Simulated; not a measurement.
**Si6HCl: geometry relaxation (part 1 of 4)**

System: Si6HCl (slab, 8 atoms in the cell).
Method: DFT PBE+D3(BJ), scalar-relativistic, plane waves, PAW, spin-polarised.

The structure derives from an entry of the Crystallography Open Database. The input holds or restrains some coordinates. Forces given for the steps count only the free coordinates.

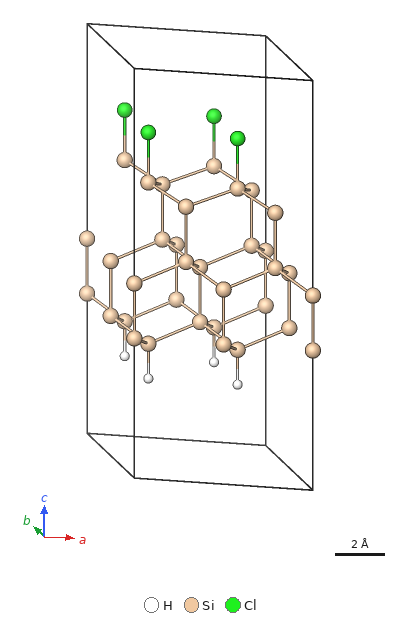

*The input geometry (ball-and-stick view of the 2 × 2 repeat of the cell, with the vacuum cut short, seen slightly off an axis). An atom can appear more than once, as a periodic image.*

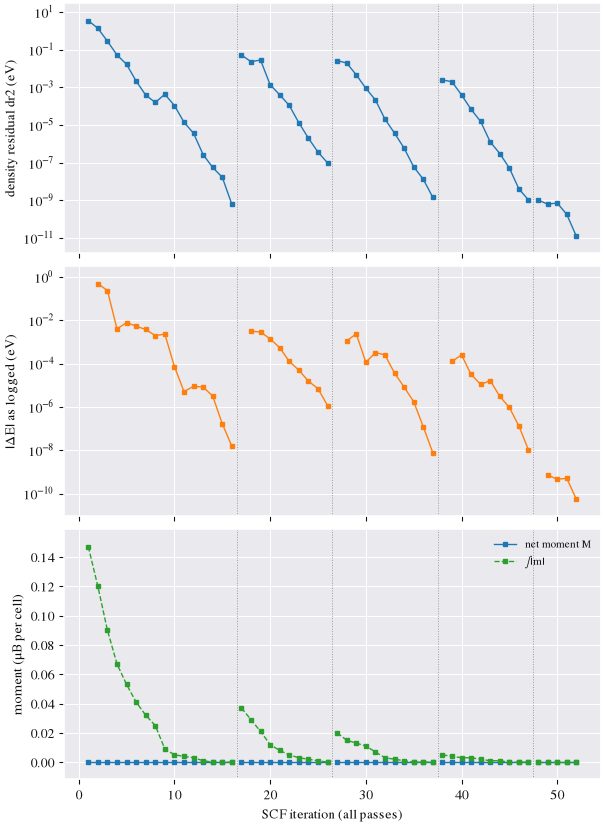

*Convergence of the self-consistent field: density residual dr2, size of the energy change and magnetic moment against the SCF iteration. The dotted lines part the SCF passes of the relaxation: geometry steps, rejected trials and re-solves on a re-selected basis.*

The 5 passes take 5 to 16 iterations each, 52 in all. The net moment stays at 0.0 μB per cell, and ∫|m| falls to zero.

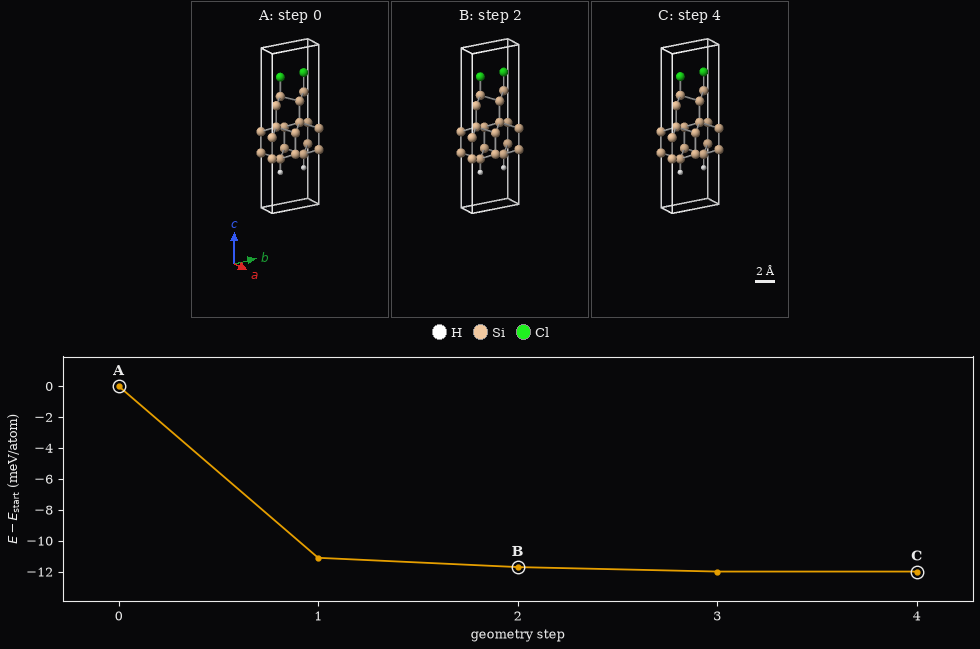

*Frames of the restrained relaxation (ball-and-stick view of the 1 × 2 repeat of the cell, with the vacuum cut short, seen slightly off an axis) above the curves, on which the letters mark them (the first geometry is step 0 here and step 1 in the log).*

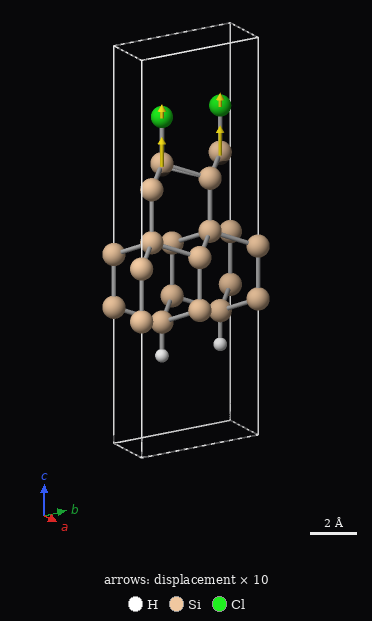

*Start (faint) and end (solid) with the displacements as yellow arrows, magnified 10 times (ball-and-stick view of the 1 × 2 repeat of the cell, with the vacuum cut short, seen slightly off an axis).*

Si7 moves most: 0.13 Å. By element the largest moves are Si 0.13 Å, Cl 0.06 Å. H stays in place. The cell stays as it was. Among the contacts that change: Si7–Cl8 2.140 → 2.071 Å, Si6–Si7 2.302 → 2.344 Å, Si5–Si6 2.363 → 2.350 Å, Si3–Si4 2.349 → 2.344 Å. Among the angles that change: Si5–Si6–Si7 106.0° → 109.2°, Si6–Si7–Cl8 106.0° → 109.2°, Si7–Si6–Si7 112.7° → 109.7°. After 4 geometry steps the energy has fallen by 12.0 meV per atom. The largest force component goes from 1.7 to 0.0079 eV/Å. (Atoms are counted from 1 in the order of the input.)

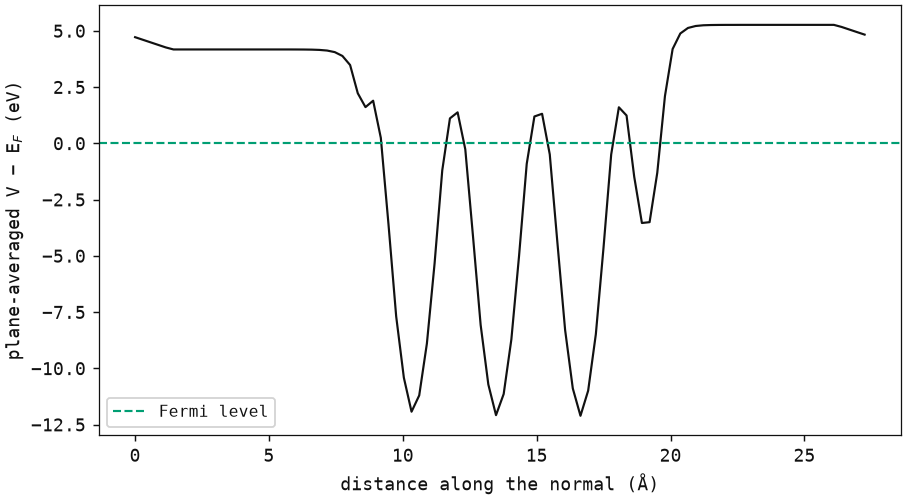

*Plane average of the electrostatic potential energy of an electron across the cell, from the Fermi level.*

The vacuum level lies 5.26 eV above the Fermi level on the upper side and 4.17 eV on the lower.

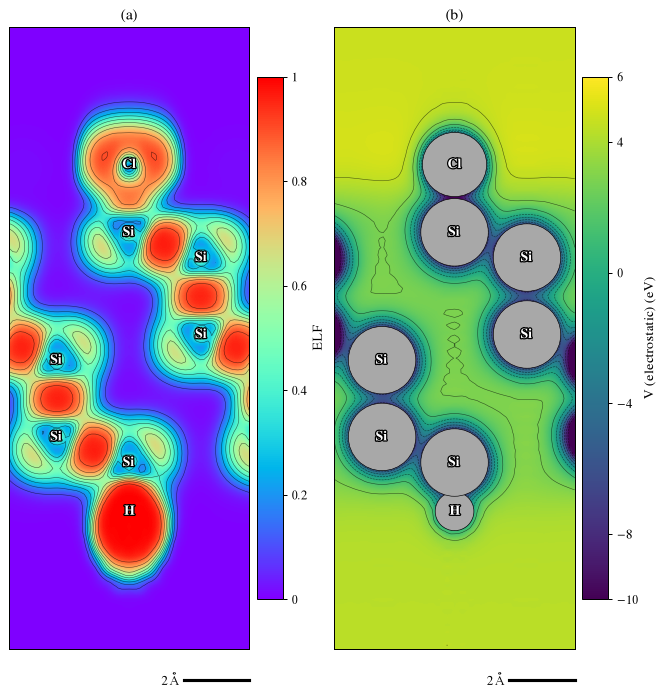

*(a) ELF; (b) electrostatic potential energy of an electron on the (110) plane of the calculation cell, a cut from vacuum to vacuum. Grey discs, where drawn, cover atomic cores.*

Atoms in the plane: H, Si and Cl. Si–Cl (2.07 Å): the ELF peaks at about 0.85 between the atoms, which marks a polar covalent bond. Core electrons are frozen (PAW), so the fields are smoothed inside the atomic spheres.

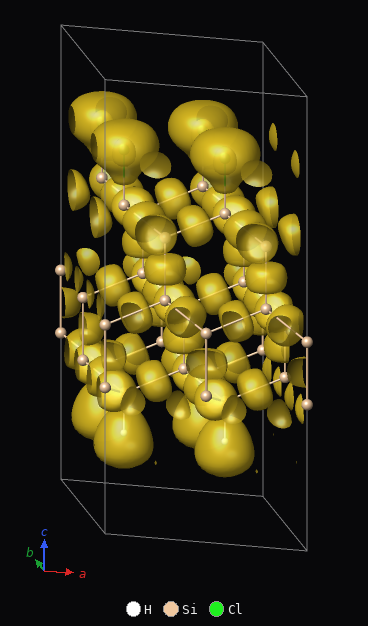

*Isosurface of the ELF at 0.75 (yellow), seen slightly off an axis. Core shells and regions of very low density are left out. Sticks mark near contacts.*

Profiles from the grid: Si–H (1.49 Å): the ELF climbs to about 1 towards the hydrogen (a covalent bond by its length). Si–Cl (2.07 Å): the ELF peaks at about 0.85 between the atoms (a polar covalent bond).

The input and output of the run follow.

Input
```yaml
crystal:
  lattice:
    - [3.8335956036, 0.0, 0.0]
    - [-1.9167978018, 3.3199911805, 0.0]
    - [0.0, 0.0, 27.5327648317]
  atoms:
    - { symbol: H, position: [0.3333333333, 0.6666666667, 0.3087230815] }
    - { symbol: Si, position: [0.3333333333, 0.6666666667, 0.3628404216] }
    - { symbol: Si, position: [0.0, 0.0, 0.391262174] }
    - { symbol: Si, position: [0.0, 0.0, 0.476569345] }
    - { symbol: Si, position: [0.6666666667, 0.3333333333, 0.5045997886] }
    - { symbol: Si, position: [0.6666666667, 0.3333333333, 0.5904412494] }
    - { symbol: Si, position: [0.3333333333, 0.6666666667, 0.6134457987] }
    - { symbol: Cl, position: [0.3333333333, 0.6666666667, 0.6911713745], spin: 1.0 }
basis:
  ecutwfc: 420
kpoints:
  mp_grid: { grid: [9, 9, 1] }
hamiltonian:
  xc: pbe
  dispersion: d3bj
scf:
  occupations: { method: gaussian, width: 0.05 }
output:
  forces: true
  eigenvalues: true
  populations: true
  write_density: true
  write_potential: true
  elf: true
  volumetric_format: npy
magnetization:
  spin_polarized: true
relax:
  adjacent_minimum: "off"
  f_tol: 0.03
  max_steps: 70
  constraints: [{ sites: [0, 1, 2] }]
efield:
  axis: 3
  dipole_correction: true
```

Launch command:
```bash
dft run input.yaml --threads 1 --pin off --max-ram 2560MiB --backend cpu --events-out ev --progress --plain --runs-dir out
```

What the program printed
```
Engine: dft, x86_64-unknown-linux-gnu
Pseudopotentials: kind: paw
Pseudopotential: H, paw, valence charge 1, recommended cutoff 420 eV (normal), H.paw
Pseudopotential: Si, paw, valence charge 4, recommended cutoff 420 eV (normal), Si.paw
Pseudopotential: Cl, paw, valence charge 7, recommended cutoff 420 eV (normal), Cl.paw
Functional definition: PBE
  parameter kappa = 0.804
  parameter beta = 0.06672455060314922
  exchange = pbe_x(kappa = kappa, mu = beta*pi^2/3)
  correlation = pbe_c(beta = beta)
Crystal: 8 atoms, lattice volume = 350.423 Å³
Basis set: ecut = 420 eV, 6789 PW (Γ), exchange–correlation on 54×54×384 points (8 copies of the dense FFT grid, shifted against one another)
Bands: 25, of which v1, the nominal top of the filled ones, is band 16 counted from 1 (15 counted from 0)
Symmetry: 6 space group operations
k-points: 12 of 81 (time reversal used)
Non-local potential: H, projectors of the file, l = 0: 2, l = 1: 1
Non-local potential: Si, projectors of the file, l = 0: 2, l = 1: 2, l = 2: 2
Non-local potential: Cl, projectors of the file, l = 0: 2, l = 1: 2, l = 2: 2
PAW form: soft (Blöchl's): semilocal exchange-correlation on the pseudo side does not see the compensation charge
PAW one-centre angular grid: H, 110 points (default); XC on 64 Gauss nodes
PAW one-centre angular grid: Si, 110 points (default); XC on 64 Gauss nodes
PAW one-centre angular grid: Cl, 110 points (default); XC on 64 Gauss nodes
Initial density: superposition of atomic densities (neutral atoms: chi_scale 0, normalization atom)
Starting moments: Σ|m| = 1 μB on 1 of 8 sites
Initial wavefunctions: pseudopotential atomic-orbital guess
Functional: x = pbe(κ = 0.804, μ = 0.2195149727645171), c = pbe(β = 0.06672455060314922)
```

Run time: the PBE+D3(BJ) relaxation behind this (8 atoms in its input) took 2.5 min of wall time on one thread of Intel Xeon Platinum 8375C (Ice Lake), with a peak memory of 0.65 GiB. The host was shared, and the program was a development build.
